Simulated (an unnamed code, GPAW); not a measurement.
# TiSe2 sheet: optical absorption, part 2 of 2

A sheet has no bulk dielectric constant, so the results for TiSe2 are given per area. The cell is first relaxed with the unnamed code.

GPAW 26.7.0; DFT, LDA, plane-wave PAW (GPAW data sets), scalar-relativistic, RPA, optical limit.

So far: The structure; Relaxation.

### Step 3. Ground state

First the ground state: is it a metal or has it a gap?

This step: DFT, LDA, plane-wave PAW (GPAW data sets), scalar-relativistic, ground state (GPAW 26.7.0).

The cell differs from the one that the last finished run ended in (c 29.929 → 19.064 Å).

File gs.py:

```python
from ase import Atoms
from ase.dft.bandgap import bandgap
from gpaw import GPAW, PW, FermiDirac

atoms = Atoms(['Se', 'Se', 'Ti'],
              cell=[[3.43908570, 0.00000000, 0.00000000],
                    [-1.71954285, 2.97833559, 0.00000000],
                    [0.00000000, 0.00000000, 19.06444160]],
              scaled_positions=[[0.00000000, 0.00000000, 0.58053934],
                                [0.66666667, 0.33333333, 0.41946066],
                                [0.33333333, 0.66666667, 0.50000000]],
              pbc=[True, True, False])
atoms.calc = GPAW(mode=PW(500), xc='LDA', kpts={'size': (8, 8, 1), 'gamma': True},
                  occupations=FermiDirac(0.05), maxiter=150, txt='gs.txt')
print('energy (eV)', atoms.get_potential_energy())
print('Fermi level (eV)', atoms.calc.get_fermi_level())
print('valence electrons', atoms.calc.get_number_of_electrons())
print('gap (eV)', bandgap(atoms.calc, output=None)[0])
print('direct gap (eV)', bandgap(atoms.calc, direct=True, output=None)[0])
atoms.calc.write('gs.gpw')
```

The run is started by

```console
> OMP_NUM_THREADS=1 python gs.py
```

Numbers of over 12 decimals in the logs are rounded to 6 here.

The program printed:

```text
__  _  _
 | _ |_)|_||  |
 |__||  | ||/\| - 26.7.0

Versions:
  Python: 3.12.14
  ASE:    3.29.0
  Numpy:  2.5.5
  Scipy:  1.18.1
  Libxc:  7.0.0

Input parameters:
  mode=PW(ecut=500.0),
  kpts=MonkhorstPack(size=(8, 8, 1), gamma=True),
  maxiter=150,
  occupations=Occupations(name='fermi-dirac', width=0.05, fixmagmom=False),
  xc=XC(name='LDA')

Diagonalizing LCAO Hamiltonian
Converting LCAO to pw mode

       Se
         Ti

            Se

Atoms  # Å, Bohr magnetons
|   | symbol |         x |        y |         z |    initial magnetic moments |
| 0 |     Se |  0.000000 | 0.000000 | 11.067658 | ( 0.0000,  0.0000,  0.0000) |
| 1 |     Se |  1.719543 | 0.992779 |  7.996783 | ( 0.0000,  0.0000,  0.0000) |
| 2 |     Ti | -0.000000 | 1.985557 |  9.532221 | ( 0.0000,  0.0000,  0.0000) |

Unit cell  # Å
| periodic |         x |        y |         z |   lengths |     angles |
|      yes |  3.439086 | 0.000000 |  0.000000 |  3.439086 |  90.000000 |
|      yes | -1.719543 | 2.978336 |  0.000000 |  3.439086 |  90.000000 |
|       no |  0.000000 | 0.000000 | 19.064442 | 19.064442 | 120.000000 |

Number of symmetries: 2
Symmetry operations  # r_c * U_cc + t_c -> r_c
|   | kind |            matrix            |
| 0 |  E   |  1, 0, 0,  0, 1, 0,  0, 0, 1 |
| 1 |  σ   | -1, 0, 0,  1, 1, 0,  0, 0, 1 |

BZ-sampling:
  Number of BZ points: 64
  Number of IBZ points: 21

  Monkhorst-Pack size: [8, 8, 1]
  Monkhorst-Pack shift: [0.0625, 0.0625, 0.0]

K-points  # in reciprocal-cell coordinates
|     |                                coordinates |     weight |
|   0 | (  0.00000000,   0.00000000,   0.00000000) | 0.01562500 |
|   1 | (  0.00000000,   0.12500000,   0.00000000) | 0.03125000 |
|   2 | (  0.00000000,   0.25000000,   0.00000000) | 0.03125000 |
|   3 | (  0.00000000,   0.37500000,   0.00000000) | 0.03125000 |
|   4 | (  0.00000000,   0.50000000,   0.00000000) | 0.01562500 |
|   5 | (  0.12500000,   0.00000000,   0.00000000) | 0.06250000 |
|   6 | (  0.12500000,   0.12500000,   0.00000000) | 0.06250000 |
|   7 | (  0.12500000,   0.25000000,   0.00000000) | 0.06250000 |
|   8 | (  0.12500000,   0.50000000,   0.00000000) | 0.06250000 |
|   9 | (  0.25000000,  -0.12500000,   0.00000000) | 0.03125000 |
| ... |                                            |            |
|  20 | (  0.50000000,   0.50000000,   0.00000000) | 0.03125000 |

Plane wave coefficients: 4973
Cutoff: 500.0 eV

Spin-components: 1 (collinear spins)
Bands:           19
Projectors:      16
Spin-degeneracy: 2
Datatype:        complex128

Parallelization:
  kpt:    1
  domain: 1
  band:   1

Density:
  Valence electrons: 24.0
  Components: 1
  Grid points: [ 18  18 100]
  Charge: 0.0  # |e|

Potential:
  Grid points: [ 18  18 100]

species:
  Se:
    name:    Selenium
    id:
    Z:       34.0
    valence: 6
    core:    28
    charge:  0.0  # [|e|]
    compensation charges:
      type: gauss
      rc: 0.27  # [Å]
      lmax: 2
    cutoffs:
      filter: 1.77  # [Å]
      core: 2.67  # [Å]
    projectors
    | kind |    occ | energy [eV] | rcut [Å] |
    |   4s |  2.000 |     -17.472 |    0.847 |
    |   4p |  4.000 |      -6.656 |    1.005 |
    |    s |        |       9.739 |    0.847 |
    |    p |        |      20.555 |    1.005 |
    |    d |        |       0.000 |    0.847 |

    Using partial waves for Se as LCAO basis

  Ti:
    name:    Titanium
    id:
    Z:       22.0
    valence: 12
    core:    10
    charge:  0.0  # [|e|]
    compensation charges:
      type: gauss
      rc: 0.38  # [Å]
      lmax: 2
    cutoffs:
      filter: 2.23  # [Å]
      core: 1.02  # [Å]
    projectors
    | kind |    occ | energy [eV] | rcut [Å] |
    |   3s |  2.000 |     -62.257 |    1.270 |
    |   4s |  2.000 |      -4.593 |    1.270 |
    |   3p |  6.000 |     -38.791 |    1.058 |
    |   4p |  0.000 |      -1.536 |    1.058 |
    |   3d |  2.000 |      -4.463 |    1.058 |
    |    d |        |      22.748 |    1.058 |

    Using partial waves for Ti as LCAO basis

Reference energy: -155208.296340  # eV

eigensolver:
  PPCG
  Converge bands: occupied
  niter=2

density mixing:
  MSR1-Mixer
  Pratt-step length: 0.05
  Maximum mixing coefficient: 0.75
  Old densities: 10
  SVD Regularization: 0.005
  Good broyden scale: 1.0
  Trust region scale: 1.0
  Backstep threshold: 4.0
  History deletion threshold: 6.0
  Fourier metric: weight=20.0, sigma=0.015

occupation numbers:
  Fermi-Dirac:
    width: 0.0500  # eV

poisson solver:
  ecut: 4000.0  # eV

xc functional:
  name: None

convergence criteria:
- Maximum [total energy] change in last 3 cyles: 0.0005 eV / valence electron
- Maximum integral of absolute [dens]ity change: 0.0001 electrons / valence electron
- Maximum integral of absolute [eigenst]ate change: 4e-08 eV^2 / valence electron
maximum number of iterations: 150

SCF iterations
|iter     |      energy | eigst |  dens |
|iter:   1||  -19.449572 | +0.05 |       |
|iter:   2||  -19.353340 | -2.10 | -1.16 |
|iter:   3||  -19.085779 | -1.52 | -1.21 |
|iter:   4||  -19.033094 | -2.13 | -1.49 |
|iter:   5||  -19.021538 | -2.78 | -1.77 |
|iter:   6||  -19.019941 | -3.57 | -2.11 |
|iter:   7||  -19.019981c| -4.33 | -3.02 |
|iter:   8||  -19.019976c| -4.99 | -3.71 |
|iter:   9||  -19.019980c| -5.53 | -4.18c|
|iter:  10||  -19.019979c| -6.10 | -4.64c|
|iter:  11||  -19.019980c| -6.60 | -5.21c|
|iter:  12||  -19.019980c| -7.12 | -5.59c|
|iter:  13||  -19.019980c| -7.50c| -5.85c|

Converged in 13 steps
Energy contributions relative to reference atoms: (reference = -155208.296340)

Energy contributions:
  Kinetic:          29.721085
  Coulomb:         -29.804935
  Zero:             -0.045985
  External:          0.000000
  Xc:              -18.885442
  Entropy:          -0.009406
  Spinorbit:         0.000000
  ----------------------------
  Free energy:     -19.024683
  Extrapolated:    -19.019980

dipole moment: (-6.430370, -10.946426, 0.000137)  # |e|*Ang

Fermi level: -1.779
Eigenvalues  # (at kpt = [0.000, 0.000, 0.000])
| band index |      eig [eV] | occ [0-2] |
|          0 |       -58.502 |     2.000 |
|        ... |               |           |
|          2 |       -35.037 |     2.000 |
|          3 |       -35.037 |     2.000 |
|          4 |       -15.623 |     2.000 |
|          5 |       -14.624 |     2.000 |
|          6 |        -6.427 |     2.000 |
|          7 |        -3.846 |     2.000 |
|          8 |        -3.846 |     2.000 |
|          9 |        -3.238 |     2.000 |
|         10 |        -1.169 |     0.000 |
|         11 |        -1.169 |     0.000 |
|         12 |        -0.962 |     0.000 |
|         13 |        -0.962 |     0.000 |
|         14 |        -0.891 |     0.000 |
|         15 |         2.186 |     0.000 |
|         16 |         2.186 |     0.000 |
|         17 |         3.059 |     0.000 |
|         18 |         3.534 |     0.000 |

No gap
No difference between direct/indirect transitions
vacuum-level: 3.823  # V

--- standard output ---
energy (eV) -19.019980
Fermi level (eV) -1.779031
valence electrons 24.0
gap (eV) 0.0
direct gap (eV) 0.0
```

Numbers from this step:

```
energy       : -19.02 eV
Fermi energy : -1.779 eV
electrons    : 24
```

There are states at the Fermi level within the smearing, so the occupations stay smeared and the carriers get a Drude term.

### Step 4. Bands for the response

At the fixed density, many empty bands are solved on the mesh of the response, since the spectrum sums over them.

This step: DFT, LDA, plane-wave PAW (GPAW data sets), scalar-relativistic, bands at fixed density (GPAW 26.7.0).

File nscf.py:

```python
from ase.dft.bandgap import bandgap
from gpaw import GPAW, FermiDirac

calc = GPAW('gs.gpw').fixed_density(kpts={'size': (24, 24, 1), 'gamma': True}, nbands=53, convergence={'bands': 47},
                                    occupations=FermiDirac(0.05), txt='nscf.txt')
print('gap (eV)', bandgap(calc, output=None)[0])
print('direct gap (eV)', bandgap(calc, direct=True, output=None)[0])
print('top band over the Fermi level (eV)', min(calc.get_eigenvalues(kpt=k)[46] for k in range(len(calc.get_ibz_k_points()))) - calc.get_fermi_level())
calc.write('full.gpw', mode='all')
```

The run is started by

```console
> OMP_NUM_THREADS=1 python nscf.py
```

The program printed:

```text
Diagonalizing LCAO Hamiltonian
Converting LCAO to pw mode
convergence criteria:
- Maximum integral of absolute [eigenst]ate change: 4e-08 eV^2 / valence electron
maximum number of iterations: 150

SCF iterations
|iter     |      energy | eigst |  dens |
|iter:   1||             | +3.47 |       |
|iter:   2||             | +2.07 |       |
|iter:   3||             | +1.15 |       |
|iter:   4||             | +0.04 |       |
|iter:   5||             | -0.96 |       |
|iter:   6||             | -1.86 |       |
|iter:   7||             | -2.68 |       |
|iter:   8||             | -3.44 |       |
|iter:   9||             | -4.20 |       |
|iter:  10||             | -4.92 |       |
|iter:  11||             | -5.63 |       |
|iter:  12||             | -6.28 |       |
|iter:  13||             | -6.85 |       |
|iter:  14||             | -7.34 |       |
|iter:  15||             | -7.77c|       |
SCF steps: 15
  __  _  _
 | _ |_)|_||  |
 |__||  | ||/\| - 26.7.0

Versions:
  Python: 3.12.14
  ASE:    3.29.0
  Numpy:  2.5.5
  Scipy:  1.18.1
  Libxc:  7.0.0

Input parameters:
  mode=PW(ecut=500.0),
  convergence={'bands': 47},
  gpts=array([ 18,  18, 100]),
  kpts=MonkhorstPack(size=(24, 24, 1), gamma=True),
  maxiter=150,
  nbands=53,
  occupations=Occupations(name='fermi-dirac', width=0.05, fixmagmom=False),
  parallel={},
  xc=XC(name='LDA')

--- standard output ---
gap (eV) 0.0
direct gap (eV) 0.0
top band over the Fermi level (eV) 17.355585
```

### Step 5. Dielectric function, RPA

Local fields let the induced charge screen the field inside the cell, which as a rule lowers ε, most along directions where the density is uneven.

This step: DFT, LDA, plane-wave PAW (GPAW data sets), scalar-relativistic, RPA, optical limit (GPAW 26.7.0).

File df.py:

```python
from gpaw.response.df import DielectricFunction

df = DielectricFunction('full.gpw', frequencies={'type': 'nonlinear', 'domega0': 0.03, 'omega2': 8},
                        ecut=30,
                        eta=0.2,
                        nbands=47,
                        truncation='2D',
                        rate=0.1,
                        txt='df.txt')
for direction in ['x', 'z']:
    df.get_polarizability(xc='RPA', direction=direction, filename=f'df_{direction}.csv')
```

The run is started by

```console
> OMP_NUM_THREADS=1 python df.py
```

The program printed:

```text
Using integrator: PointIntegrator
NonLinearFrequencyDescriptor(from 0.000 to 77.986 eV, 517 points)
Nonperiodic BCs:  [False False  True]
Using integrator: PointIntegrator
NonLinearFrequencyDescriptor(from 0.000 to 77.986 eV, 517 points)
Nonperiodic BCs:  [False False  True]
Using integrator: PointIntegrator

Calculating chi0 body with:
    Ground state adapter containing:
    Number of spins: 1
    Number of kpoints: 576
    Number of irreducible kpoints: 157
    Number of completely occupied states: 10
    Number of partially occupied states: 13

    Linear response parametrization:
    q_c: [0.0, 0.0, 0.0]
    Number of frequency points: 517
    Planewave cutoff: 30.0
    Number of bands: 47
    Number of planewaves: 83
    Broadening (eta): 0.2

Integrating chi0 body.

Symmetries of q_c:
    Direct symmetries (Uq -> q): 2
    Indirect symmetries (TUq -> q): 2
In total 4 allowed symmetries.

157 groups of equivalent kpoints. 72.743056% reduction.

Integral kind: spectral function

Calculating chi0 optical extensions with:
    Ground state adapter containing:
    Number of spins: 1
    Number of kpoints: 576
    Number of irreducible kpoints: 157
    Number of completely occupied states: 10
    Number of partially occupied states: 13

    Linear response parametrization:
    Number of frequency points: 517
    Planewave cutoff: 30.0
    Number of bands: 47
    Number of planewaves: 83
    Broadening (eta): 0.2
Integrating chi0 head and wings.

Symmetries of q_c:
    Direct symmetries (Uq -> q): 2
    Indirect symmetries (TUq -> q): 2
In total 4 allowed symmetries.

157 groups of equivalent kpoints. 72.743056% reduction.

Integral kind: spectral function wings

Calculating drude chi0 with:
    Number of frequency points:517
    Plasma frequency decay rate: 0.1 eV

    Ground state adapter containing:
    Number of spins: 1
    Number of kpoints: 576
    Number of irreducible kpoints: 157
    Number of completely occupied states: 10
    Number of partially occupied states: 13

Symmetries of q_c:
    Direct symmetries (Uq -> q): 2
    Indirect symmetries (TUq -> q): 2
In total 4 allowed symmetries.

157 groups of equivalent kpoints. 72.743056% reduction.

Integral kind: intraband
Plasma frequency:
[[1.69+0.j 0.  +0.j 0.  +0.j]
 [0.  +0.j 1.69-0.j 0.  -0.j]
 [0.  +0.j 0.  -0.j 0.  -0.j]]
```

Numbers from this step:

| Quantity | Value |
| --- | --- |
| strongest absorbance peak | 3.885 eV |
| peak absorbance | 12.18 % |

The absorbance of the free sheet, E ∥ x has structure finer than the step of the table below, so its rows give means over 1 eV, whole bins alone (the curve runs from 0.305 to 17.3 eV). Peaks (eV: height): 1.1: 10.2, 3.9: 12.2, 9.8: 10.9.

Absorbance of the free sheet, E ∥ x against photon energy; means over each step:

```
photon energy (eV)  absorbance of the free sheet, E ∥ x (%)
                 1                                     7.37
                 2                                     4.71
                 3                                     6.44
                 4                                     10.9
                 5                                     10.3
                 6                                     6.65
                 7                                     4.94
                 8                                     7.93
                 9                                     9.30
                10                                     10.4
                11                                     7.89
                12                                     6.72
                13                                     6.40
                14                                     6.13
                15                                     5.69
                16                                     4.76
```

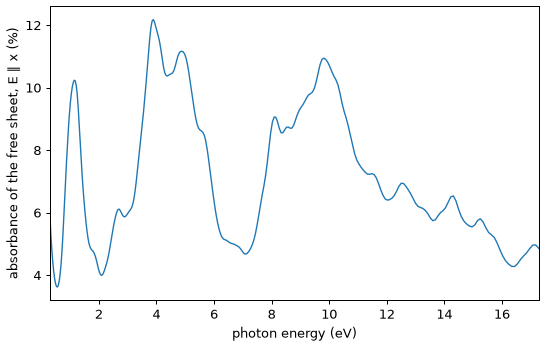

Absorbance of the free sheet, E ∥ x against photon energy.

The Im polarisability per area has structure finer than the step of the table below, so its rows give means over 2 eV, whole bins alone (the curve runs from 0.305 to 17.3 eV). Peaks (eV: height): E ∥ x 1.0: 16.4, 3.8: 5.66; E ∥ z 12.3: 0.231.

Table of Im polarisability per area by photon energy; means over each step:

```
photon energy (eV)  E ∥ x (Å)  E ∥ z (Å)
                 2       6.11    0.00519
                 4       4.35     0.0103
                 6       2.07     0.0385
                 8       1.57     0.0843
                10       1.71      0.111
                12      0.972      0.208
                14      0.721      0.187
                16      0.514      0.321
```

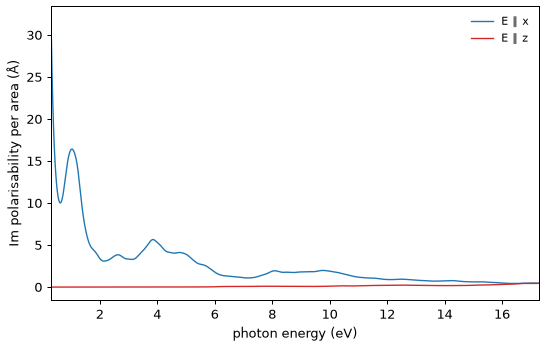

Im polarisability per area against photon energy.

The Re polarisability per area by photon energy:

```
photon energy (eV)  E ∥ x (Å)  E ∥ z (Å)
                 2     -0.430      0.395
                 4      0.132      0.410
                 6      -1.48      0.471
                 8      0.201      0.445
                10     -0.716      0.527
                12     -0.756      0.507
                14     -0.598      0.501
                16     -0.649      0.639
```

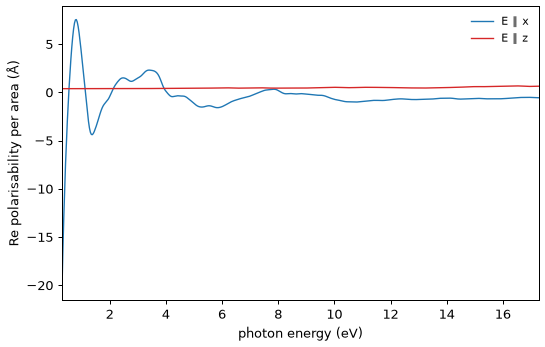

Re polarisability per area against photon energy.

### Step 6. Outcome

| Quantity | Value |
| --- | --- |
| strongest absorbance peak | 3.89 eV |
| peak absorbance | 12.2 % |

In words: At this level (LDA, RPA) the TiSe2 sheet is metallic or nearly so and absorbs 4.3 % of green light at normal incidence. In the base run the highest peak of the absorbance, the carriers’ rise at the lowest energies apart, is 12.2 % of normally incident light, at 3.89 eV (E ∥ x, up to 17 eV). The carriers' damping of 0.1 eV is typed, not computed; it shapes the response at the lowest energies. The run has no spin polarisation; magnetic order or correlation, untested here, could change the spectrum. The sum runs over mesh points, so small or evenly spaced maxima can still be ripples of the mesh. The curves end at 17 eV, about where the summed bands run out. GPAW gives the polarisability directly, with the Coulomb interaction cut off across the sheet. In this version of GPAW the matrix elements of the optical limit are incomplete, which can lower ε − 1 by up to a tenth where first-row anions or d states rule, and shift it by more in d metals. GPAW's carrier term has the form −ωp²/(ω + i·rate)², which damps like twice the rate and fails at low energy, so the curves leave the lowest energies out.

[Machine, clock and banner lines and Python warnings are left out of the logs.]

[Logs are printed without paths, hosts, clocks, repeated set-up lines and the standing remarks that a program may print on its own settings, such as how far it seeks lower states.]

[Hosts, paths, dates, database ids (printed as entryN), source tags and the programs' standing remarks are cut or masked in the printed files.]
